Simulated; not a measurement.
# V_Mg-Te_S in MgSc2S4 (Fd-3m), charge 0

One charge state (0) of a complex in MgSc2S4 (Fd-3m), run in a cell of 56 host atoms with 1 site emptied and Te put on another atom's site.

Calculated with an electronic-structure code; plane-wave PAW DFT, PBEsol; relaxation and single points of a defect supercell.

## 1. The starting structure

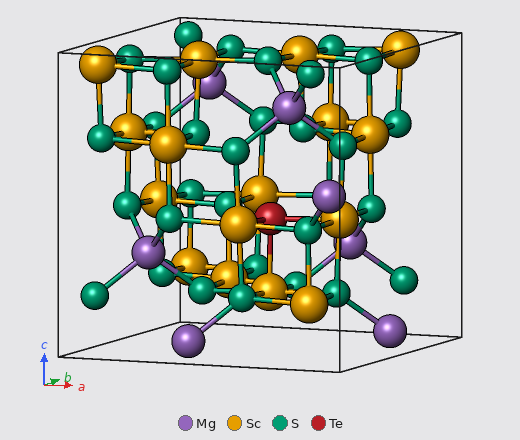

Start, viewed slightly off an axis; magnesium purple, scandium orange, sulfur teal, tellurium red.

The cell holds 55 atoms: 7 Mg, 16 Sc, 31 S and 1 Te. Its edges and angles: a = 10.581 Å, b = 10.581 Å, c = 10.581 Å, α = 90.0°, β = 90.0°, γ = 90.0°. It derives from MgSc2S4 (space group Fd-3m). Nearest the centre at fractional (0.317, 0.683, 0.683): Te25 at 1.22 Å, S53 at 3.07 Å, S41 at 3.07 Å, S37 at 3.07 Å, Sc17 at 3.38 Å, Sc11 at 3.38 Å, Sc12 at 3.38 Å, S29 at 3.91 Å.

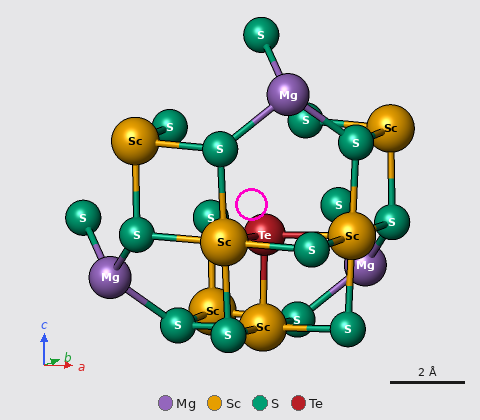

The atoms within 5 Å of the centre. A ring marks the centre wherever it is empty.

Known beforehand: the electronic dielectric constant, 6.61, and the static one, 15.67, from a response run on this crystal (DFPT, PBEsol) at that run's own cell.

The cell's shortest repeat is 10.6 Å.

## 2. Relaxing the atoms, PBEsol

Each atom starts 0.05 Å or so off its site in a random direction: a symmetric start keeps its symmetry, and would miss off-centre moves and Jahn–Teller distortions. Forces are taken at one point at (¼, ¼, ¼).

A first try with fixed occupations did not converge (80 cycles in all, 2.5 min). This run has a Fermi–Dirac width of 0.01 eV.

The input, q0.relax_smeared/input.yaml:

```yaml
crystal:
  lattice:
    - [10.58071308, 0.0, 0.0]
    - [0.0, 10.58071308, 0.0]
    - [0.0, 0.0, 10.58071308]
  atoms:
    - { symbol: Mg, position: [0.0, 0.0, 0.0] }
    - { symbol: Mg, position: [0.0, 0.5, 0.5] }
    - { symbol: Mg, position: [0.5, 0.0, 0.5] }
    - { symbol: Mg, position: [0.5, 0.5, 0.0] }
    - { symbol: Mg, position: [0.25, 0.25, 0.25] }
    - { symbol: Mg, position: [0.75, 0.25, 0.75] }
    - { symbol: Mg, position: [0.75, 0.75, 0.25] }
    - { symbol: Sc, position: [0.125, 0.125, 0.625] }
    - { symbol: Sc, position: [0.125, 0.625, 0.125] }
    - { symbol: Sc, position: [0.625, 0.125, 0.125] }
    - { symbol: Sc, position: [0.625, 0.625, 0.625] }
    - { symbol: Sc, position: [0.375, 0.375, 0.625] }
    - { symbol: Sc, position: [0.375, 0.875, 0.125] }
    - { symbol: Sc, position: [0.875, 0.375, 0.125] }
    - { symbol: Sc, position: [0.875, 0.875, 0.625] }
    - { symbol: Sc, position: [0.375, 0.125, 0.875] }
    - { symbol: Sc, position: [0.375, 0.625, 0.375] }
    - { symbol: Sc, position: [0.875, 0.125, 0.375] }
    - { symbol: Sc, position: [0.875, 0.625, 0.875] }
    - { symbol: Sc, position: [0.125, 0.375, 0.875] }
    - { symbol: Sc, position: [0.125, 0.875, 0.375] }
    - { symbol: Sc, position: [0.625, 0.375, 0.375] }
    - { symbol: Sc, position: [0.625, 0.875, 0.875] }
    - { symbol: S, position: [0.38308278, 0.11691722, 0.11691722] }
    - { symbol: Te, position: [0.38308278, 0.61691722, 0.61691722] }
    - { symbol: S, position: [0.88308278, 0.11691722, 0.61691722] }
    - { symbol: S, position: [0.88308278, 0.61691722, 0.11691722] }
    - { symbol: S, position: [0.36691722, 0.36691722, 0.86691722] }
    - { symbol: S, position: [0.36691722, 0.86691722, 0.36691722] }
    - { symbol: S, position: [0.86691722, 0.36691722, 0.36691722] }
    - { symbol: S, position: [0.86691722, 0.86691722, 0.86691722] }
    - { symbol: S, position: [0.36691722, 0.13308278, 0.63308278] }
    - { symbol: S, position: [0.36691722, 0.63308278, 0.13308278] }
    - { symbol: S, position: [0.86691722, 0.13308278, 0.13308278] }
    - { symbol: S, position: [0.86691722, 0.63308278, 0.63308278] }
    - { symbol: S, position: [0.11691722, 0.11691722, 0.38308278] }
    - { symbol: S, position: [0.11691722, 0.61691722, 0.88308278] }
    - { symbol: S, position: [0.61691722, 0.11691722, 0.88308278] }
    - { symbol: S, position: [0.61691722, 0.61691722, 0.38308278] }
    - { symbol: S, position: [0.38308278, 0.38308278, 0.38308278] }
    - { symbol: S, position: [0.38308278, 0.88308278, 0.88308278] }
    - { symbol: S, position: [0.88308278, 0.38308278, 0.88308278] }
    - { symbol: S, position: [0.88308278, 0.88308278, 0.38308278] }
    - { symbol: S, position: [0.13308278, 0.36691722, 0.63308278] }
    - { symbol: S, position: [0.13308278, 0.86691722, 0.13308278] }
    - { symbol: S, position: [0.63308278, 0.36691722, 0.13308278] }
    - { symbol: S, position: [0.63308278, 0.86691722, 0.63308278] }
    - { symbol: S, position: [0.13308278, 0.13308278, 0.86691722] }
    - { symbol: S, position: [0.13308278, 0.63308278, 0.36691722] }
    - { symbol: S, position: [0.63308278, 0.13308278, 0.36691722] }
    - { symbol: S, position: [0.63308278, 0.63308278, 0.86691722] }
    - { symbol: S, position: [0.11691722, 0.38308278, 0.11691722] }
    - { symbol: S, position: [0.11691722, 0.88308278, 0.61691722] }
    - { symbol: S, position: [0.61691722, 0.38308278, 0.61691722] }
    - { symbol: S, position: [0.61691722, 0.88308278, 0.11691722] }
  host:
    repeats: [1, 1, 1]
    atoms:
      - { symbol: Mg, position: [0.0, 0.0, 0.0] }
      - { symbol: Mg, position: [0.0, 0.5, 0.5] }
      # ... 54 more atoms of the perfect host
basis:
  ecutwfc: 420
  xc_grid: 2
hamiltonian:
  xc: pbesol
kpoints:
  mp_grid: { grid: [1, 1, 1], shift: [0.25, 0.25, 0.25] }
scf:
  occupations: { method: fermi_dirac, width: 0.01 }
  max_iter: 80
output:
  forces: true
  charged_corrections:
    epsilon: 6.61
    static_epsilon: 15.67
    defect_position: [0.316541, 0.683459, 0.683459]
relax:
  f_tol: 0.02
  max_steps: 80
  random_displacement: { amplitude: 0.05, seed: 4465 }
checkpoint:
  write: "../q0.relax_smeared.run"
  compress: false
  write_wavefunctions: true
  write_every: 100000
```

Command:

```
> dft run input.yaml --threads 4 --pin off --max-ram 14131MiB --backend cpu --events-out ev --progress --plain --runs-dir out
```

Numbers of over 12 decimals in the logs are rounded to 6 here.

Output:

```text
[... repeated set-up lines and file paths are left out, and long positions are rounded to six places ...]
Engine: dft, x86_64-unknown-linux-gnu
Pseudopotentials: kind: paw
Pseudopotential: Mg, paw, valence charge 10, recommended cutoff 420 eV (normal), Mg.paw
Pseudopotential: Sc, paw, valence charge 11, recommended cutoff 420 eV (normal), Sc.paw
Pseudopotential: S, paw, valence charge 6, recommended cutoff 420 eV (normal), S.paw
Pseudopotential: Te, paw, valence charge 16, recommended cutoff 420 eV (normal), Te.paw
Functional definition: PBEsol
  exchange = pbesol_x
  correlation = pbesol_c
Crystal: 55 atoms, lattice volume = 1184.527 Å³
Basis set: ecut = 420 eV, 23031 PW (Γ), exchange–correlation on 144×144×144 points (8 copies of the dense FFT grid, shifted against one another)
Bands: 279, of which v1, the nominal top of the filled ones, is band 224 counted from 1 (223 counted from 0)
Symmetry: 1 space group operations
k-points: 1
Non-local potential: Mg, projectors of the file, l = 0: 3, l = 1: 2, l = 2: 1
Non-local potential: Sc, projectors of the file, l = 0: 3, l = 1: 2, l = 2: 3, l = 3: 1
Non-local potential: S, projectors of the file, l = 0: 2, l = 1: 2, l = 2: 2
Non-local potential: Te, projectors of the file, l = 0: 2, l = 1: 2, l = 2: 2, l = 3: 2
PAW form: soft (Blöchl's): semilocal exchange-correlation on the pseudo side does not see the compensation charge
PAW frozen core: Mg, regenerated for the run's functional, and the local potential with it (the file was generated under x = pbe(κ = 0.804, μ = 0.219515), c = pbe(β = 0.066725))
PAW frozen core: Sc, regenerated for the run's functional, and the local potential with it (the file was generated under x = pbe(κ = 0.804, μ = 0.219515), c = pbe(β = 0.066725))
PAW frozen core: S, regenerated for the run's functional, and the local potential with it (the file was generated under x = pbe(κ = 0.804, μ = 0.219515), c = pbe(β = 0.066725))
PAW frozen core: Te, regenerated for the run's functional, and the local potential with it (the file was generated under x = pbe(κ = 0.804, μ = 0.219515), c = pbe(β = 0.066725))
PAW one-centre angular grid: Mg, 110 points (default); XC on 64 Gauss nodes
PAW one-centre angular grid: Sc, 590 points (default); XC on 64 Gauss nodes
PAW one-centre angular grid: S, 110 points (default); XC on 64 Gauss nodes
PAW one-centre angular grid: Te, 590 points (default); XC on 64 Gauss nodes
Initial density: superposition of atomic densities (neutral atoms: chi_scale 0, normalization atom), corrected by the library's trained network
Initial wavefunctions: pseudopotential atomic-orbital guess
Functional: x = pbesol(κ = 0.804, μ = 0.123457), c = pbesol(β = 0.046)
SCF iter   1: F=—  HF=-81594.263664 eV  |F-HF|=—  |Δ(HF+E_count)|=         —  Δρ=6.33e-3  dr2=1.23e0  ethr=1.77e-3  ⟨swp⟩=6.0  Hψ=1123  notcnv=0  defer=6
preconditioner: auto → LDOS  [insulator: Δε(μ)=0.071 eV  Ē_g=7.432 eV  σ=0.010 eV  W_gap=0.94  n_scr=250 (ndim 8)  ℏωp=17.2 eV  f_vac=0.027  D(μ)=10.84/eV (n_scr^D=32)  ε∞_Penn≈6.4  β→1.0]
SCF iter   2: F=—  HF=-81594.295870 eV  |F-HF|=—  |Δ(HF+E_count)|=   3.22e-2  Δρ=7.17e-3  dr2=1.29e0  ethr=2.76e-4  ⟨swp⟩=3.0  Hψ=461  notcnv=0  defer=48
SCF iter   3: F=—  HF=-81594.045603 eV  |F-HF|=—  |Δ(HF+E_count)|=   2.50e-1  Δρ=1.72e-3  dr2=1.16e-1  ethr=2.76e-4  ⟨swp⟩=3.0  Hψ=339  notcnv=0  defer=48
SCF iter   4: F=—  HF=-81594.039469 eV  |F-HF|=—  |Δ(HF+E_count)|=   6.13e-3  Δρ=1.01e-3  dr2=5.63e-2  ethr=2.60e-5  ⟨swp⟩=2.0  Hψ=237  notcnv=0  defer=48
SCF iter   5: F=—  HF=-81594.036588 eV  |F-HF|=—  |Δ(HF+E_count)|=   2.88e-3  Δρ=7.76e-4  dr2=3.32e-2  ethr=1.26e-5  ⟨swp⟩=2.0  Hψ=237  notcnv=0  defer=48
SCF iter   6: F=—  HF=-81594.034120 eV  |F-HF|=—  |Δ(HF+E_count)|=   2.47e-3  Δρ=5.23e-4  dr2=1.55e-2  ethr=7.42e-6  ⟨swp⟩=2.0  Hψ=237  notcnv=0  defer=48
SCF iter   7: F=—  HF=-81594.032723 eV  |F-HF|=—  |Δ(HF+E_count)|=   1.40e-3  Δρ=3.60e-4  dr2=6.07e-3  ethr=3.45e-6  ⟨swp⟩=2.0  Hψ=334  notcnv=0  defer=48
SCF iter   8: F=—  HF=-81594.032947 eV  |F-HF|=—  |Δ(HF+E_count)|=   2.24e-4  Δρ=2.81e-4  dr2=3.23e-3  ethr=1.35e-6  ⟨swp⟩=1.0  Hψ=279  notcnv=0  defer=48
SCF iter   9: F=—  HF=-81594.032547 eV  |F-HF|=—  |Δ(HF+E_count)|=   4.01e-4  Δρ=1.92e-4  dr2=1.29e-3  ethr=7.21e-7  ⟨swp⟩=2.0  Hψ=252  notcnv=0  defer=48
SCF iter  10: F=—  HF=-81594.032373 eV  |F-HF|=—  |Δ(HF+E_count)|=   1.74e-4  Δρ=1.30e-4  dr2=5.23e-4  ethr=2.87e-7  ⟨swp⟩=2.0  Hψ=328  notcnv=0  defer=48
SCF iter  11: F=—  HF=-81594.032316 eV  |F-HF|=—  |Δ(HF+E_count)|=   5.71e-5  Δρ=8.12e-5  dr2=2.17e-4  ethr=1.17e-7  ⟨swp⟩=2.0  Hψ=328  notcnv=0  defer=48
SCF iter  12: F=—  HF=-81594.032297 eV  |F-HF|=—  |Δ(HF+E_count)|=   1.84e-5  Δρ=6.40e-5  dr2=1.30e-4  ethr=4.85e-8  ⟨swp⟩=2.0  Hψ=328  notcnv=0  defer=48
SCF iter  13: F=—  HF=-81594.032283 eV  |F-HF|=—  |Δ(HF+E_count)|=   1.46e-5  Δρ=4.28e-5  dr2=6.76e-5  ethr=2.91e-8  ⟨swp⟩=2.0  Hψ=328  notcnv=0  defer=48
SCF iter  14: F=—  HF=-81594.032276 eV  |F-HF|=—  |Δ(HF+E_count)|=   6.62e-6  Δρ=2.83e-5  dr2=3.31e-5  ethr=1.51e-8  ⟨swp⟩=2.0  Hψ=260  notcnv=0  defer=48
SCF iter  15: F=—  HF=-81594.032273 eV  |F-HF|=—  |Δ(HF+E_count)|=   2.72e-6  Δρ=2.15e-5  dr2=1.94e-5  ethr=7.40e-9  ⟨swp⟩=2.0  Hψ=327  notcnv=0  defer=48
SCF iter  16: F=—  HF=-81594.032272 eV  |F-HF|=—  |Δ(HF+E_count)|=   1.53e-6  Δρ=1.56e-5  dr2=1.10e-5  ethr=4.33e-9  ⟨swp⟩=2.0  Hψ=381  notcnv=0  defer=48
SCF iter  17: F=-81594.032266 eV  HF=-81594.032271 eV  |F-HF|=4.82e-6  |Δ(HF+E_count)|=   7.65e-7  Δρ=1.14e-5  dr2=5.34e-6  ethr=2.23e-9  ⟨swp⟩=3.0  Hψ=689  notcnv=0
SCF 1 converged in 17 iterations: F = -81594.032266 eV  dr2 = 5.34e-6
  greatest PAW one-centre occupation: 1.000 electrons in one spin orbital (limit 2), on the Mg atom at site 4 (counted from 0), in its partial waves of l = 0
relax step   1: F+E_penalty+E_count = -81594.03226628 eV  Δ(F+E_penalty+E_count) = +0.000e0 eV  max|allowed force component| = 2.739e0 eV/Å  Δτ_max = 0.0000 Å  (17 SCF iters, dr2 threshold 1.00e-5 eV, accepted)
[... the SCF cycles and remarks between the steps are left out from here to the last step ...]
relax step   2: F+E_penalty+E_count = -81595.25681792 eV  Δ(F+E_penalty+E_count) = -1.225e0 eV  max|allowed force component| = 1.069e0 eV/Å  Δτ_max = 0.1949 Å  (18 SCF iters, dr2 threshold 1.00e-4 eV, accepted)
relax step   3: F+E_penalty+E_count = -81595.75019359 eV  Δ(F+E_penalty+E_count) = -4.934e-1 eV  max|allowed force component| = 3.475e-1 eV/Å  Δτ_max = 0.1949 Å  (14 SCF iters, dr2 threshold 7.15e-5 eV, accepted)
relax step   4: F+E_penalty+E_count = -81595.78593935 eV  Δ(F+E_penalty+E_count) = -3.575e-2 eV  max|allowed force component| = 1.901e-1 eV/Å  Δτ_max = 0.1453 Å  (17 SCF iters, dr2 threshold 1.27e-5 eV, accepted)
relax step   5: F+E_penalty+E_count = -81595.74546543 eV  Δ(F+E_penalty+E_count) = +4.047e-2 eV  max|allowed force component| = 2.475e-1 eV/Å  Δτ_max = 0.1354 Å  (20 SCF iters, dr2 threshold 3.82e-6 eV, rejected (line search))
relax step   6: F+E_penalty+E_count = -81595.83008978 eV  Δ(F+E_penalty+E_count) = -4.415e-2 eV  max|allowed force component| = 6.815e-2 eV/Å  Δτ_max = 0.0677 Å  (11 SCF iters, accepted)
relax step   7: F+E_penalty+E_count = -81595.83301422 eV  Δ(F+E_penalty+E_count) = -2.924e-3 eV  max|allowed force component| = 6.547e-2 eV/Å  Δτ_max = 0.0591 Å  (23 SCF iters, dr2 threshold 5.97e-7 eV, accepted)
relax step   8: F+E_penalty+E_count = -81595.83684605 eV  Δ(F+E_penalty+E_count) = -3.832e-3 eV  max|allowed force component| = 1.727e-2 eV/Å  Δτ_max = 0.0170 Å  (19 SCF iters, dr2 threshold 5.51e-7 eV, accepted)
iter 1 solved again at ethr=1.21e-10 eV; its pass at ethr=3.10e-3 eV (dr2=5.40e-7 eV) is discarded
SCF iter   1: F=—  HF=-81595.837673 eV  |F-HF|=—  |Δ(HF+E_count)|=         —  Δρ=4.24e-6  dr2=5.44e-7  ethr=1.21e-10  ⟨swp⟩=1.0  Hψ=775  notcnv=0  defer=48
SCF iter   2: F=—  HF=-81595.836847 eV  |F-HF|=—  |Δ(HF+E_count)|=   8.27e-4  Δρ=4.78e-6  dr2=6.56e-7  ethr=1.21e-10  ⟨swp⟩=2.0  Hψ=456  notcnv=0  defer=48
SCF iter   3: F=—  HF=-81595.836846 eV  |F-HF|=—  |Δ(HF+E_count)|=   3.20e-8  Δρ=3.79e-6  dr2=4.69e-7  ethr=1.21e-10  ⟨swp⟩=2.0  Hψ=411  notcnv=0  defer=48
SCF iter   4: F=—  HF=-81595.836846 eV  |F-HF|=—  |Δ(HF+E_count)|=  5.82e-10  Δρ=3.77e-6  dr2=4.50e-7  ethr=1.05e-10  ⟨swp⟩=2.0  Hψ=327  notcnv=0  defer=48
SCF iter   5: F=—  HF=-81595.836846 eV  |F-HF|=—  |Δ(HF+E_count)|=   3.83e-8  Δρ=3.08e-6  dr2=2.75e-7  ethr=1.01e-10  ⟨swp⟩=2.0  Hψ=233  notcnv=0  defer=48
SCF iter   6: F=—  HF=-81595.836846 eV  |F-HF|=—  |Δ(HF+E_count)|=   2.73e-8  Δρ=2.85e-6  dr2=1.93e-7  ethr=6.13e-11  ⟨swp⟩=2.0  Hψ=232  notcnv=0  defer=48
SCF iter   7: F=—  HF=-81595.836846 eV  |F-HF|=—  |Δ(HF+E_count)|=   5.05e-9  Δρ=2.27e-6  dr2=1.69e-7  ethr=4.30e-11  ⟨swp⟩=2.0  Hψ=233  notcnv=0  defer=48
SCF iter   8: F=—  HF=-81595.836846 eV  |F-HF|=—  |Δ(HF+E_count)|=  5.53e-10  Δρ=1.50e-6  dr2=1.10e-7  ethr=3.77e-11  ⟨swp⟩=2.0  Hψ=232  notcnv=0  defer=48
SCF iter   9: F=—  HF=-81595.836846 eV  |F-HF|=—  |Δ(HF+E_count)|=   5.62e-9  Δρ=1.63e-6  dr2=1.03e-7  ethr=2.23e-11  ⟨swp⟩=3.0  Hψ=689  notcnv=0
SCF iter  10: F=-81595.836846 eV  HF=-81595.836846 eV  |F-HF|=5.47e-8  |Δ(HF+E_count)|=   2.33e-9  Δρ=1.06e-6  dr2=6.18e-8  ethr=2.23e-11  ⟨swp⟩=3.0  Hψ=604  notcnv=0
SCF 9 converged in 10 iterations: F = -81595.836846 eV  dr2 = 6.18e-8
relax step   9: F+E_penalty+E_count = -81595.83684637 eV  Δ(F+E_penalty+E_count) = -3.169e-7 eV  max|allowed force component| = 1.726e-2 eV/Å  Δτ_max = 0.0000 Å  (10 SCF iters, accepted)
NSCF: frozen V_eff on 1 k-points
the band table was solved once a step of the walk had ended and its energy, with any forces and stress, was formed, with the checks that follow a solve (1078 applications of the Hamiltonian). They found nothing against the state; [...]
SCF converged after 10 iterations
Free energy (F): -81595.836846 eV
Harris-Foulkes:  -81595.836846 eV  (|F-HF|=5.47e-8)
Internal energy: -81595.814747 eV  (E = F + TS)
E sigma→0 (E₀):  -81595.825797 eV
Entropy (-TS):   -0.022099 eV (-0.402 meV/atom)
Fermi energy:    6.114023 eV
--- Per-component energies (eV) ---
  E_band       = -5763.906093
  E_kinetic    = 8234.057035
  E_local      = -33282.693314  (includes V_loc(G=0)·N_el)
  E_nonlocal   = 2544.922279
  E_hartree    = 12233.724510
  E_xc         = -4991.829362
  E_vxc        = -5174.994322  (∫ρ·V_xc dr)
  E_paw        = -39560.751815  (= ΣΔE_a)
  E_vpaw       = -2552.642682  (= ΣTr[D̂ρ^β])
  E_aug_tail   = 0.000002  (compensation charges beyond the density's cutoff)
  E_ewald      = -26778.015762
  E_core_change = 4.771680  (= ΣΔE_core)
  E_smearing   = -0.022099  (= −TS)
  E_closure    = -0.000000  (closes the sum)
  Σ components = -81595.836846   (vs F -81595.836846, Δ=0.00e0)
--- Forces (eV/Å), atoms counted from 1 ---
  atom   1  Mg     0.00036735    -0.00100899    -0.00073006
  atom   2  Mg    -0.00630681    -0.00108472    -0.00091984
  [... 8 atoms left out ...]
  atom  11  Sc    -0.00137608     0.00002321    -0.00434608
  atom  12  Sc     0.00446904     0.00305865     0.00476752
  [... 4 atoms left out ...]
  atom  17  Sc     0.00663511     0.00401914     0.00299993
  [... 7 atoms left out ...]
  atom  25  Te     0.00185449    -0.00609819    -0.00414914
  [... 3 atoms left out ...]
  atom  29  S     -0.00712502    -0.01250951     0.00133209
  [... 7 atoms left out ...]
  atom  37  S     -0.00831555     0.00086538     0.00354171
  [... 3 atoms left out ...]
  atom  41  S     -0.00020885     0.00318141     0.00165513
  [... 2 atoms left out ...]
  atom  44  S     -0.00073120    -0.00135371    -0.00069688
  [... 2 atoms left out ...]
  atom  47  S     -0.00110432    -0.00867954     0.01258784
  [... 5 atoms left out ...]
  atom  53  S     -0.00494514     0.00084935     0.00075378
  [... 2 atoms left out ...]
  max |Σ_I F_I| component: 6.83e-5 eV/Å
--- Band table (eV) ---
  k-point 0: bands = ["-68.5166", "-68.5148", "-68.5066", "-68.5066", [... 271 left out ...] "10.0211", "10.0515", "10.0616", "10.1094"]
--- Relaxed structure (9 steps of the walk, 8 accepted, 0 SCFs on fresh bases) ---
  F+E_penalty+E_count = -81595.83684637 eV   max|allowed force component| = 1.726e-2 eV/Å
  atoms:
    - { symbol: Mg, position: [0.002504, -0.000885, -0.001031] }
    - { symbol: Mg, position: [0.004074, 0.500093, 0.499964] }
    [... 8 atoms left out ...]
    - { symbol: Sc, position: [0.631259, 0.628063, 0.628056] }
    - { symbol: Sc, position: [0.370775, 0.363998, 0.621092] }
    [... 4 atoms left out ...]
    - { symbol: Sc, position: [0.370642, 0.621164, 0.363783] }
    [... 7 atoms left out ...]
    - { symbol: Te, position: [0.350713, 0.647908, 0.647659] }
    [... 3 atoms left out ...]
    - { symbol: S, position: [0.365946, 0.861551, 0.370812] }
    [... 7 atoms left out ...]
    - { symbol: S, position: [0.119002, 0.615608, 0.879086] }
    [... 3 atoms left out ...]
    - { symbol: S, position: [0.383801, 0.885406, 0.885314] }
    [... 2 atoms left out ...]
    - { symbol: S, position: [0.131451, 0.360737, 0.631233] }
    [... 2 atoms left out ...]
    - { symbol: S, position: [0.636698, 0.868104, 0.634388] }
    [... 5 atoms left out ...]
    - { symbol: S, position: [0.118739, 0.879438, 0.615490] }
    [... 2 atoms left out ...]
```

The job ended after 7.5 min (4 threads of AMD EPYC 7571, shared host; peak memory 2.2 GiB; 28 min of CPU time).

(Part 1 of 2 ends here.)

[Logs are printed without paths, hosts, clocks, repeated set-up lines and the standing remarks that a program may print on its own settings, such as how far it seeks lower states.]

[Hosts, paths, dates, database ids (printed as entryN), source tags and the programs' standing remarks are cut or masked in the printed files.]

[A defect's name tells the site on which it was built; relaxed atoms can leave that site.]

[For some hosts the program warned that the k-mesh of the response run may be too coarse for force constants and the static dielectric constant; such warnings are not shown here.]
